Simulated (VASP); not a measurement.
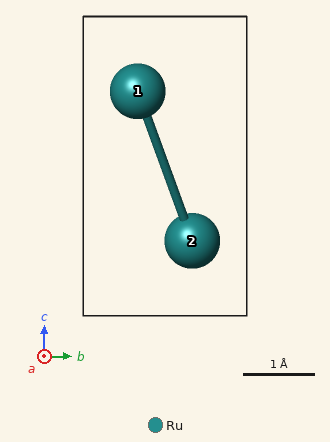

Fig. 1: The input geometry (ball-and-stick view of the cell of the calculation, along the a axis; atoms are numbered from 1 in the order of the input).

**Hyperfine calculation of Ru (part 1 of 2)**

The run: hyperfine calculation of Ru (P6₃/mmc, 2 atoms in the cell). Method and program: Kohn-Sham DFT of a periodic cell, RPBE with D3, VASP PAW PBE potentials, recommended, spin-polarised (VASP 6.6.1).

The structure derives from an entry of the Crystallography Open Database. The geometry was changed: volume scaled by 0.96.

INCAR
```
PREC = Accurate
ENCUT = 520
EDIFF = 0.001
ISMEAR = 1
SIGMA = 0.1
LREAL = False
LASPH = True
NELM = 80
ALGO = VeryFast
ISIF = 2
LWAVE = False
LCHARG = False
ISPIN = 2
MAGMOM = 1 1
LORBIT = 11
LMAXMIX = 4
GGA = RP
IVDW = 11
LHYPERFINE = True
```

KPOINTS
```
Automatic mesh
0
Gamma
  11 11 6
```

POSCAR
```
Ru
1.0
    2.6692306523      0.0000000000      0.0000000000
   -1.3346153261      2.3116215535      0.0000000000
    0.0000000000      0.0000000000      4.2240293924
Ru
2
Direct
    0.6666666667      0.3333333333      0.7500000000
    0.3333333333      0.6666666667      0.2500000000
```

Machine: 1 thread of Intel Xeon @ 2.90GHz (Ice Lake), 128 GiB of memory available, shared host.

Launched with:
```bash
cat potpaw_PBE.64/Ru_pv/POTCAR > POTCAR
mpirun -np 1 vasp_std > vasp.out
```

OSZICAR
```
N       E                     dE             d eps       ncg     rms          rms(c)
RMM:   1     0.240303758574E+03    0.24030E+03   -0.15647E+04  2432   0.148E+03
RMM:   2    -0.522232363591E+02   -0.29253E+03   -0.42900E+03  2432   0.449E+02
RMM:   3    -0.580040121056E+01    0.46423E+02   -0.38582E+02  2432   0.139E+02
RMM:   4    -0.146550834580E+02   -0.88547E+01   -0.58247E+01  2432   0.547E+01
RMM:   5    -0.173231572239E+02   -0.26681E+01   -0.15766E+01  2432   0.266E+01
RMM:   6    -0.178188015905E+02   -0.49564E+00   -0.38061E+00  2432   0.124E+01
RMM:   7    -0.179207676531E+02   -0.10197E+00   -0.10025E+00  2432   0.634E+00
RMM:   8    -0.179546664344E+02   -0.33899E-01   -0.35324E-01  2432   0.362E+00
RMM:   9    -0.179775965735E+02   -0.22930E-01   -0.23654E-01  6575   0.227E+00
RMM:  10    -0.179808474767E+02   -0.32509E-02   -0.32968E-02  4999   0.711E-01
RMM:  11    -0.179812057255E+02   -0.35825E-03   -0.34823E-03  4259   0.291E-01
RMM:  12    -0.179812851709E+02   -0.79445E-04   -0.85232E-04  2974   0.132E-01    0.197E+01
RMM:  13    -0.171111207797E+02    0.87016E+00   -0.25455E+00  9666   0.145E+01    0.589E+00
RMM:  14    -0.170343988504E+02    0.76722E-01   -0.28860E-01  7775   0.443E+00    0.228E+00
RMM:  15    -0.170343882344E+02    0.10616E-04   -0.53868E-03  4735   0.733E-01
   1 F= -.18611943E+02 E0= -.18611904E+02  d E =-.116954E-03  mag=    -0.0077
```

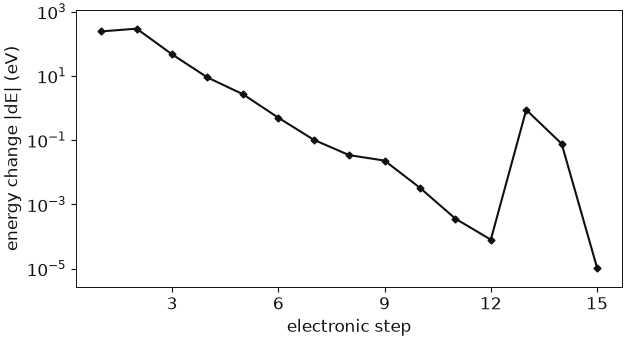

Fig. 2: Convergence of the self-consistent field: energy change |dE| against the electronic step. It takes 15 electronic steps.

Parts of OUTCAR
```
PREC = Accurate
   ENCUT = 520
   EDIFF = 0.001
   ISMEAR = 1
   LREAL = False
   LASPH = True
   NELM = 80
   ISIF = 2
   ISPIN = 2
   LORBIT = 11
   GGA = RP
   IVDW = 11
 IVDW          = 11
 VDW_S6        =  1.00000000  s6, scaling of the dipole-dipole dispersion
 VDW_S8        =  0.51400000  s8, scaling of the dipole-quadrupole dispersion
 VDW_RADIUS    = 50.20216178  two-body interaction cutoff (in Angstroms)
 VDW_CNRADIUS  = 21.16708996  CN, coordination number cutoff (in Angstroms)

 ion  position               nearest neighbor table
   1  0.667  0.333  0.750-   2 2.61   2 2.61   2 2.61   2 2.61   2 2.61   2 2.61
   2  0.333  0.667  0.250-   1 2.61   1 2.61   1 2.61   1 2.61   1 2.61   1 2.61

  LATTYP: Found a hexagonal cell.
 ALAT       =     2.6692306523
 C/A-ratio  =     1.5824894671

  Lattice vectors:

 A1 = (   2.6692306523,   0.0000000000,   0.0000000000)
 A2 = (  -1.3346153261,   2.3116215535,   0.0000000000)
 A3 = (   0.0000000000,   0.0000000000,   4.2240293924)

Analysis of symmetry for initial positions (statically):
=====================================================================
 Subroutine PRICEL returns:
 Original cell was already a primitive cell.

 Routine SETGRP: Setting up the symmetry group for a
 hexagonal supercell.

 Subroutine GETGRP returns: Found 24 space group operations
 (whereof 12 operations were pure point group operations)
 out of a pool of 24 trial point group operations.

The static configuration has the point symmetry D_3d.
 The point group associated with its full space group is D_6h.

Analysis of symmetry for dynamics (positions and initial velocities):
=====================================================================
 Subroutine PRICEL returns:
 Original cell was already a primitive cell.

 Routine SETGRP: Setting up the symmetry group for a
 hexagonal supercell.

 Subroutine GETGRP returns: Found 24 space group operations
 (whereof 12 operations were pure point group operations)
 out of a pool of 24 trial point group operations.

The dynamic configuration has the point symmetry D_3d.
 The point group associated with its full space group is D_6h.

Analysis of structural, dynamic, and magnetic symmetry:
=====================================================================
 Subroutine PRICEL returns:
 Original cell was already a primitive cell.

 Routine SETGRP: Setting up the symmetry group for a
 hexagonal supercell.

 Subroutine GETGRP returns: Found 24 space group operations
 (whereof 12 operations were pure point group operations)
 out of a pool of 24 trial point group operations.

The overall configuration has the point symmetry D_3d.
 The point group associated with its full space group is D_6h.

 Subroutine INISYM returns: Found 24 space group operations
 (whereof 12 operations are pure point group operations),
 and found     1 'primitive' translations

----------------------------------------------------------------------------------------

                                     Primitive cell

  volume of cell :      26.0633

  direct lattice vectors                    reciprocal lattice vectors
     2.669230652  0.000000000  0.000000000     0.374639786  0.216298381  0.000000000
    -1.334615326  2.311621554  0.000000000     0.000000000  0.432596762  0.000000000
     0.000000000  0.000000000  4.224029392     0.000000000  0.000000000  0.236740777

  length of vectors
     2.669230652  2.669230652  4.224029392     0.432596762  0.432596762  0.236740777

  position of ions in fractional coordinates (direct lattice)
     0.666666667  0.333333333  0.750000000
     0.333333333  0.666666667  0.250000000

  ion indices of the primitive-cell ions
   primitive index   ion index
                 1           1
                 2           2

----------------------------------------------------------------------------------------

 KPOINTS: Automatic mesh

Automatic generation of k-mesh.
 Grid dimensions read from file:
 generate k-points for:   11   11    6

 Generating k-lattice:

  Cartesian coordinates                     Fractional coordinates (reciprocal lattice)
     0.034058162  0.019663489  0.000000000     0.090909091  0.000000000  0.000000000
     0.000000000  0.039326978  0.000000000     0.000000000  0.090909091  0.000000000
     0.000000000  0.000000000  0.039456796     0.000000000  0.000000000  0.166666667

  Length of vectors
     0.039326978  0.039326978  0.039456796

  Shift w.r.t. Gamma in fractional coordinates (k-lattice)
     0.000000000  0.000000000  0.000000000

 Subroutine IBZKPT returns following result:
 ===========================================

 Found     64 irreducible k-points:

 Following reciprocal coordinates:
            Coordinates               Weight
  0.000000  0.000000  0.000000      1.000000
  0.090909 -0.000000  0.000000      6.000000
  0.181818 -0.000000  0.000000      6.000000
  0.272727 -0.000000  0.000000      6.000000
  0.363636 -0.000000  0.000000      6.000000
  0.454545 -0.000000  0.000000      6.000000
  0.090909  0.090909  0.000000      6.000000
  0.181818  0.090909  0.000000     12.000000
  0.272727  0.090909  0.000000     12.000000
  0.363636  0.090909  0.000000     12.000000
  0.454545  0.090909  0.000000      6.000000
  0.181818  0.181818  0.000000      6.000000
  0.272727  0.181818  0.000000     12.000000
  0.363636  0.181818  0.000000     12.000000
  0.272727  0.272727  0.000000      6.000000
  0.363636  0.272727  0.000000      6.000000
  0.000000  0.000000  0.166667      2.000000
  0.090909 -0.000000  0.166667     12.000000
  0.181818 -0.000000  0.166667     12.000000
  0.272727 -0.000000  0.166667     12.000000
  0.363636 -0.000000  0.166667     12.000000
  0.454545 -0.000000  0.166667     12.000000
  0.090909  0.090909  0.166667     12.000000
  0.181818  0.090909  0.166667     24.000000
 [... further k-points ...]
   k-points           NKPTS =     64   k-points in BZ     NKDIM =     64   number of bands    NBANDS=     19
   number of dos      NEDOS =    301   number of ions     NIONS =      2
   total plane-waves  NPLWV =  12800
   dimension x,y,z NGX =    20 NGY =   20 NGZ =   32
   dimension x,y,z NGXF=    40 NGYF=   40 NGZF=   64
   ions per type =               2
   NGX,Y,Z   is equivalent  to a cutoff of  12.46, 12.46, 12.59 a.u.
   NGXF,Y,Z  is equivalent  to a cutoff of  24.91, 24.91, 25.19 a.u.
 SYSTEM =  unknown system
   PREC   = accura    normal or accurate (medium, high low for compatibility)
   ISTART =      0    job   : 0-new  1-cont  2-samecut
   ICHARG =      2    charge: 1-file 2-atom 10-const
   ISPIN  =      2    spin polarized calculation?
   LNONCOLLINEAR =      F non collinear calculations
   LSORBIT =      F    spin-orbit coupling
   LASPH  =      T    aspherical Exc in radial PAW
   ENCUT  =  520.0 eV  38.22 Ry    6.18 a.u.   4.96  4.96  7.85*2*pi/ulx,y,z
   NELM   =     80;   NELMIN=  2; NELMDL=-12     # of ELM steps
   EDIFF  = 0.1E-02   stopping-criterion for ELM
   LREAL  =      F    real-space projection
   EDIFFG = 0.1E-01   stopping-criterion for IOM
   NSW    =      0    number of steps for IOM
   IBRION =     -1    ionic relax: 0-MD 1-quasi-New 2-CG
   NFREE  =      0    steps in history (QN), initial steepest desc. (CG)
   ISIF   =      2    stress and relaxation
   ISYM   =      2    0-nonsym 1-usesym 2-fastsym
   POTIM  = 0.5000    time-step for ionic-motion
   TEBEG  =    0.0;   TEEND  =   0.0 temperature during run
   PSTRESS=    0.0 pullay stress
   NELECT =      28.0000    total number of electrons
   NUPDOWN=      -1.0000    fix difference up-down
   EMIN   =  10.00;   EMAX   =-10.00  energy-range for DOS
   EFERMI =   0.00;   METHOD = LEGACY
   ISMEAR =     1;   SIGMA  =   0.10  broadening in eV -4-tet -1-fermi 0-gaus
   EFERMI_NEDOS =   21; number of points for ismear=-14 and -15
   IALGO  =     48    algorithm
   IMIX   =      4    mixing-type and parameters
     AMIX     =   0.40;   BMIX     =  1.00
     AMIX_MAG =   1.60;   BMIX_MAG =  1.00
  volume/ion in A,a.u.               =      13.03        87.94
  Fermi-wavevector in a.u.,A,eV,Ry     =   1.676683  3.168471 38.249587  2.811265
  Thomas-Fermi vector in A             =   2.761082
   LORBIT       =     11    0 simple, 1 ext, 2 COOP (PROOUT), +10 PAW based schemes
   GGA     = RP    functional components
   LHFCALC =     F    Hartree Fock is set to
   AEXX    =    0.0000 exact exchange contribution
   IVDW    =    11    specifies the selected vdW correction
   LEPSILON=     F    determine dielectric tensor
   LRPA    =     F    only Hartree local field effects (RPA)
 spin polarized calculation
 RMM-DIIS sequential band-by-band
 Methfessel and Paxton  Order N= 1 SIGMA  =   0.10
  energy-cutoff  :      520.00
  volume of cell :       26.06
 maximum number of plane-waves:       718
 NGX is ok and might be reduce to    20
   NGX =  9   NGY =  9   NGZ = 15

 number of electron      27.9999992 magnetization       0.3409825

 number of electron      27.9999991 magnetization      -0.0375540

 Free energy of the ion-electron system (eV)
  ---------------------------------------------------
  ext. energy  EPLUGINS =         0.00000000
  ---------------------------------------------------
  free energy    TOTEN  =       -17.03438823 eV

  energy without entropy =      -17.03427128  energy(sigma->0) =      -17.03434925

 E-fermi :  13.6061     XC(G=0): -14.2921     alpha+bet :-20.8579

 val. band max:       13.5950481320   @ k =   0.2727  -0.0000   0.0000
 cond. band min:      13.6169944529   @ k =   0.2727   0.1818   0.1667
 fundamental gap:      0.0219463209
 Fermi energy:        13.6061275681

 spin component 1

 k-point     1 :       0.0000    0.0000    0.0000
  band No.  band energies     occupation
      1     -30.1762      1.00000
      2     -29.1145      1.00000
      3     -29.1145      1.00000
      4     -28.9224      1.00000
      5     -28.9224      1.00000
      6     -28.8750      1.00000
      7       5.4600      1.00000
      8       7.1675      1.00000
      9      10.9310      1.00000
     10      10.9310      1.00000
     11      11.1204      1.00000
     12      11.6578      1.00000
     13      11.6578      1.00000
     14      12.2120      1.00000
     15      12.2120      1.00000
     16      14.9333     -0.00000
     17      14.9333     -0.00000
     18      15.0381     -0.00000
     19      24.5096      0.00000
```
